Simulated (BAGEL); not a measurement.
**C6H5Cl (SMILES Clc1ccccc1): B3LYP/6-31G(d) (density fitting with cc-pvqz-jkfit, spherical functions)**

Aim: the energy change on altering one bond length of C6H5Cl at B3LYP/6-31G* (density fitting with cc-pvqz-jkfit, spherical functions), from 2 runs. 

The results are computed with BAGEL 1.2.2.

3 further runs of the same task are left out: 3 set aside as unsound or not needed. Runs told in other sessions of the task aren't counted.

**What was measured.**

From NIST CCCBDB, for the gas: dipole moment 1.69 D.

The results are compared with them further down.

### 1 The structure to begin with

C6H5Cl has 12 atoms, charge 0, and is taken as a singlet. SMILES: `Clc1ccccc1`. Geometry: relaxed at PBE0-D4/def2-TZVP.

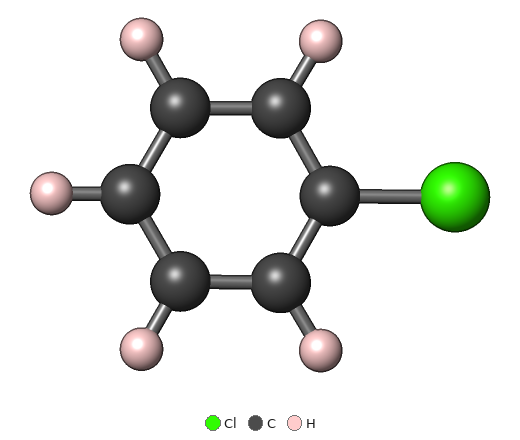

Viewed from a chosen angle; chlorine green, carbon dark grey, hydrogen pink.

### 2 The energy at B3LYP/6-31G(d) (density fitting with cc-pvqz-jkfit, spherical functions)

Input file input.json:

```json
{ "bagel" : [

{
  "title" : "molecule",
  "basis" : "6-31gs.json",
  "df_basis" : "cc-pvqz-jkfit",
  "angstrom" : true,
  "geometry" : [
    { "atom" : "Cl", "xyz" : [      -0.099170,      -3.033640,      -0.284100 ] },
    { "atom" : "C", "xyz" : [      -0.042960,      -1.313390,      -0.123020 ] },
    { "atom" : "C", "xyz" : [      -0.877820,      -0.687500,       0.788890 ] },
    { "atom" : "C", "xyz" : [      -0.827260,       0.692310,       0.912700 ] },
    { "atom" : "C", "xyz" : [       0.046990,       1.436410,       0.134560 ] },
    { "atom" : "C", "xyz" : [       0.875900,       0.794540,      -0.773430 ] },
    { "atom" : "C", "xyz" : [       0.836210,      -0.584610,      -0.908040 ] },
    { "atom" : "H", "xyz" : [      -1.556480,      -1.277850,       1.391320 ] },
    { "atom" : "H", "xyz" : [      -1.478400,       1.186200,       1.624630 ] },
    { "atom" : "H", "xyz" : [       0.082240,       2.514530,       0.235510 ] },
    { "atom" : "H", "xyz" : [       1.561920,       1.368690,      -1.385360 ] },
    { "atom" : "H", "xyz" : [       1.478800,      -1.095680,      -1.613660 ] }
  ]
},

{
  "title" : "ks",
  "xc_func" : "b3lyp"
},

{
  "title" : "print",
  "file" : "orbitals.molden",
  "orbitals" : true
}

]}
```

The basis set 6-31G* is read from a file made from the Basis Set Exchange's data (not shown).

On the command line:

```bash
BAGEL_NUM_THREADS=1 BAGEL input.json > input.out
```

The log of the run:

```text
* using 1 threads per process

  ===============================================================
  ===============================================================

  *** Geometry ***

  { "atom" : "Cl", "xyz" : [     -0.187404,     -5.732749,     -0.536871 ] },
  { "atom" : "C", "xyz" : [     -0.081183,     -2.481947,     -0.232474 ] },
  { "atom" : "C", "xyz" : [     -1.658839,     -1.299187,      1.490786 ] },
  { "atom" : "C", "xyz" : [     -1.563295,      1.308276,      1.724753 ] },
  { "atom" : "C", "xyz" : [      0.088798,      2.714422,      0.254282 ] },
  { "atom" : "C", "xyz" : [      1.655211,      1.501463,     -1.461571 ] },
  { "atom" : "C", "xyz" : [      1.580208,     -1.104753,     -1.715947 ] },
  { "atom" : "H", "xyz" : [     -2.941321,     -2.414787,      2.629214 ] },
  { "atom" : "H", "xyz" : [     -2.793771,      2.241593,      3.070106 ] },
  { "atom" : "H", "xyz" : [      0.155411,      4.751773,      0.445049 ] },
  { "atom" : "H", "xyz" : [      2.951601,      2.586449,     -2.617951 ] },
  { "atom" : "H", "xyz" : [      2.794527,     -2.070535,     -3.049375 ] },

  Number of auxiliary basis functions:     1039

  Since a DF basis is specified, we compute 2- and 3-index integrals:
    o Being stored without compression. Storage requirement is 0.104 GB

  Number of basis functions:      112
  Number of electrons      :       58

    * METHOD: MOLECULE                             1.90

  *** Kohn-Sham DFT ***

    * Removing 26366 points whose weight is below 1.00e-10
    * Grid points: 152506

  === Nuclear Repulsion ===
   317.2917903646

       - DIIS with orbital gradients will be used.

  === KS iteration (b3lyp / 6-31gs.json) ===
      0       -629.16506377          0.15060177           1.31
      1       -592.07608607          0.17425925           1.27
      2       -535.66924703          0.17574191           1.27
      3       -655.37866121          0.14401841           1.27
      4       -677.50255675          0.09767364           1.29
      5       -691.59241882          0.01663169           1.25
      6       -691.64786622          0.01305027           1.23
      7       -691.77528825          0.00799721           1.26
      8       -691.83443344          0.00126962           1.25
      9       -691.83532636          0.00058347           1.24
     10       -691.83578441          0.00012272           1.26
     11       -691.83579713          0.00003425           1.23
     12       -691.83579805          0.00001548           1.23
     13       -691.83579826          0.00000758           1.23
     14       -691.83579831          0.00000186           1.22
     15       -691.83579831          0.00000075           1.23
     16       -691.83579831          0.00000023           1.24
     17       -691.83579831          0.00000014           1.30
     18       -691.83579831          0.00000005           1.25
     19       -691.83579831          0.00000006           1.23
     20       -691.83579831          0.00000002           1.22
     21       -691.83579831          0.00000000           1.24
    * SCF iteration converged.

    * Permanent dipole moment:
           (   -0.023100,    -0.707181,    -0.066208) a.u.

    * METHOD: KS                                  28.78

    * METHOD: PRINT                                0.03

  ===============================================================
```

Run time: 31 s. Hardware: 1 thread of Arm Neoverse V1, shared host; peak memory 0.83 GiB.

### 3 The distorted shape, same level

Input file dft.json:

```json
{ "bagel": [

{
  "title": "molecule",
  "basis": "6-31gs.json",
  "df_basis": "cc-pvqz-jkfit",
  "angstrom": true,
  "geometry": [
    { "atom": "Cl", "xyz": [   -0.144137,   -4.409800,   -0.412960 ] },
    { "atom": "C", "xyz": [   -0.042960,   -1.313390,   -0.123020 ] },
    { "atom": "C", "xyz": [   -0.877820,   -0.687500,    0.788890 ] },
    { "atom": "C", "xyz": [   -0.827260,    0.692310,    0.912700 ] },
    { "atom": "C", "xyz": [    0.046990,    1.436410,    0.134560 ] },
    { "atom": "C", "xyz": [    0.875900,    0.794540,   -0.773430 ] },
    { "atom": "C", "xyz": [    0.836210,   -0.584610,   -0.908040 ] },
    { "atom": "H", "xyz": [   -1.556480,   -1.277850,    1.391320 ] },
    { "atom": "H", "xyz": [   -1.478400,    1.186200,    1.624630 ] },
    { "atom": "H", "xyz": [    0.082240,    2.514530,    0.235510 ] },
    { "atom": "H", "xyz": [    1.561920,    1.368690,   -1.385360 ] },
    { "atom": "H", "xyz": [    1.478800,   -1.095680,   -1.613660 ] }
  ]
},
{
  "title": "ks",
  "xc_func": "b3lyp"
},
{
  "title": "print",
  "file": "orbitals.molden",
  "orbitals": true
}

]}
```

The basis set 6-31G* is read from a file made from the Basis Set Exchange's data (not shown).

On the command line:

```bash
BAGEL_NUM_THREADS=1 BAGEL dft.json > dft.out
```

The log of the run:

```text
* using 1 threads per process

  ===============================================================
  ===============================================================

  *** Geometry ***

  { "atom" : "Cl", "xyz" : [     -0.272379,     -8.333314,     -0.780381 ] },
  { "atom" : "C", "xyz" : [     -0.081183,     -2.481947,     -0.232474 ] },
  { "atom" : "C", "xyz" : [     -1.658839,     -1.299187,      1.490786 ] },
  { "atom" : "C", "xyz" : [     -1.563295,      1.308276,      1.724753 ] },
  { "atom" : "C", "xyz" : [      0.088798,      2.714422,      0.254282 ] },
  { "atom" : "C", "xyz" : [      1.655211,      1.501463,     -1.461571 ] },
  { "atom" : "C", "xyz" : [      1.580208,     -1.104753,     -1.715947 ] },
  { "atom" : "H", "xyz" : [     -2.941321,     -2.414787,      2.629214 ] },
  { "atom" : "H", "xyz" : [     -2.793771,      2.241593,      3.070106 ] },
  { "atom" : "H", "xyz" : [      0.155411,      4.751773,      0.445049 ] },
  { "atom" : "H", "xyz" : [      2.951601,      2.586449,     -2.617951 ] },
  { "atom" : "H", "xyz" : [      2.794527,     -2.070535,     -3.049375 ] },

  Number of auxiliary basis functions:     1039

  Since a DF basis is specified, we compute 2- and 3-index integrals:
    o Being stored without compression. Storage requirement is 0.104 GB

  Number of basis functions:      112
  Number of electrons      :       58

    * METHOD: MOLECULE                             1.80

  *** Kohn-Sham DFT ***

    * Removing 24949 points whose weight is below 1.00e-10
    * Grid points: 153923

  === Nuclear Repulsion ===
   278.0262575177

       - DIIS with orbital gradients will be used.

  === KS iteration (b3lyp / 6-31gs.json) ===
      0       -648.86340228          0.13769542           1.26
      1       -615.53556719          0.15788771           1.25
      2       -593.44471644          0.14216991           1.25
      3       -647.55919499          0.15672219           1.22
      4       -685.34523254          0.06788819           1.21
      5       -690.80686672          0.02494106           1.21
      6       -683.99155311          0.03691608           1.23
      7       -691.21982664          0.01661780           1.23
      8       -691.55125483          0.00720442           1.23
      9       -691.65199103          0.00517745           1.25
     10       -691.69380697          0.00303578           1.25
     11       -691.69550555          0.00222855           1.36
     12       -691.69508262          0.00231146           1.28
     13       -691.69418995          0.00245704           1.27
     14       -691.70279897          0.00078374           1.25
     15       -691.70331339          0.00041478           1.27
     16       -691.70348606          0.00007226           1.23
     17       -691.70349344          0.00001589           1.22
     18       -691.70349361          0.00001219           1.21
     19       -691.70349371          0.00000406           1.20
     20       -691.70349353          0.00001250           1.24
     21       -691.70349374          0.00000121           1.20
     22       -691.70349374          0.00000100           1.23
     23       -691.70349374          0.00000025           1.23
     24       -691.70349374          0.00000010           1.23
     25       -691.70349374          0.00000004           1.23
     26       -691.70349374          0.00000000           1.23
    * SCF iteration converged.

    * Permanent dipole moment:
           (   -0.091795,    -2.808891,    -0.263012) a.u.

    * METHOD: KS                                  34.77

    * METHOD: PRINT                                0.03

  ===============================================================
```

It took 37 s on 1 thread of Arm Neoverse V1, shared host; peak memory 0.83 GiB.

### 4 What came out

Level: B3LYP/6-31G* (density fitting with cc-pvqz-jkfit, spherical functions).

| quantity | value |
| --- | --- |
| first shape: total energy | -691.83580 Eh |
| first shape: dipole moment | 1.81 D |
| first shape: HOMO energy | -6.67 eV |
| first shape: LUMO energy | -0.26 eV |
| first shape: HOMO–LUMO gap | 6.41 eV |
| distorted shape: total energy | -691.70349 Eh |
| distorted shape: dipole moment | 7.17 D |
| distorted shape: HOMO energy | -7.12 eV |
| distorted shape: LUMO energy | -5.02 eV |
| distorted shape: HOMO–LUMO gap | 2.10 eV |
| energy change with the Cl1–C2 bond stretched from 1.729 to 3.112 Å | 3.600 eV |

What this shows: One bond (distorted shape) is far stretched, which a spin-restricted single reference describes badly; a broken-symmetry solution may lie lower. With the Cl1–C2 bond stretched from 1.729 to 3.112 Å the energy rises by 3.60 eV (83 kcal/mol). The first shape isn't relaxed at this level, so the change isn't measured from a minimum. A restricted reference can't describe the breaking bond well at this length. The measured dipole moment is 1.69 D (NIST CCCBDB); the computed value is 0.12 D (7 %) too high.
